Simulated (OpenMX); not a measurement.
The calculation's input:

```
System.CurrrentDirectory             ./
System.Name                          NbIr
DATA.PATH                            ./DFT_DATA13
level.of.stdout                      1
level.of.fileout                     1
Species.Number                       3
<Definition.of.Atomic.Species
  Nb  Nb7.0-s3p2d2           Nb_PBE13
  Ir  Ir7.0-s3p2d2f1         Ir_PBE13
  E   H7.0-s2p1              E
Definition.of.Atomic.Species>

Atoms.Number                         8
Atoms.SpeciesAndCoordinates.Unit     FRAC
<Atoms.SpeciesAndCoordinates
    1  Nb    0.5000000000    0.5000000000    0.3041670891   6.500  6.500
    2  Ir    0.0000000000    0.0000000000    0.3825002535   7.500  7.500
    3  Nb    0.5000000000    0.5000000000    0.4608334178   6.500  6.500
    4  Ir    0.0000000000    0.0000000000    0.5391665822   7.500  7.500
    5  Nb    0.5000000000    0.5000000000    0.6174997465   6.500  6.500
    6  Ir    0.0000000000    0.0000000000    0.6958329109   7.500  7.500
    7  E     0.0000000000    0.0000000000    0.7850552570   0.000  0.000
    8  E     0.5000000000    0.5000000000    0.2149447430   0.000  0.000
Atoms.SpeciesAndCoordinates>

Atoms.UnitVectors.Unit               Ang
<Atoms.UnitVectors
     2.8480000000    0.0000000000    0.0000000000
     0.0000000000    2.8480000000    0.0000000000
     0.0000000000    0.0000000000   24.6575000000
Atoms.UnitVectors>

scf.XcType                           GGA-PBE
scf.SpinPolarization                 off
scf.ElectronicTemperature            580.226
scf.energycutoff                     400.0
scf.maxIter                          100
scf.EigenvalueSolver                 band
scf.Kgrid                            9 9 1
scf.Mixing.Type                      rmm-diisk
scf.Init.Mixing.Weight               0.05
scf.Min.Mixing.Weight                0.001
scf.Max.Mixing.Weight                0.3
scf.Mixing.History                   25
scf.Mixing.StartPulay                8
scf.criterion                        1.0e-8
MD.Type                              nomd
```

Run with:

```sh
openmx NbIr.dat -nt 1 > NbIr.std
```

Not relaxed (largest force 1.1 eV/Å).

Method: OpenMX, Kohn-Sham DFT of a periodic cell, PBE, OpenMX 2013 PBE set.

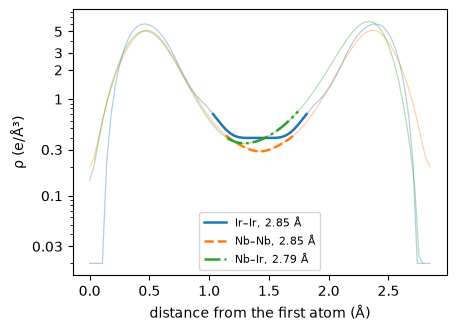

NbIr (slab). Valence electron density along straight lines between neighbouring atoms. Thin, pale parts lie inside the atomic spheres.

In a pseudopotential calculation such maps are meaningful between the atoms, not at the nuclei.

Question: What can be read from the curves?

Answer: Ir–Ir (2.85 Å): the density is about 0.4 e/Å³ at the midpoint.
Nb–Nb (2.85 Å): ρ at the midpoint is about 0.29 e/Å³.
Nb–Ir (2.79 Å): ρ is about 0.37 e/Å³ halfway.

The PBE single point behind this (6 atoms in its input) took 6.5 min (wall time) on one thread of Arm Neoverse V2. The host was shared with other jobs, which can slow a run.
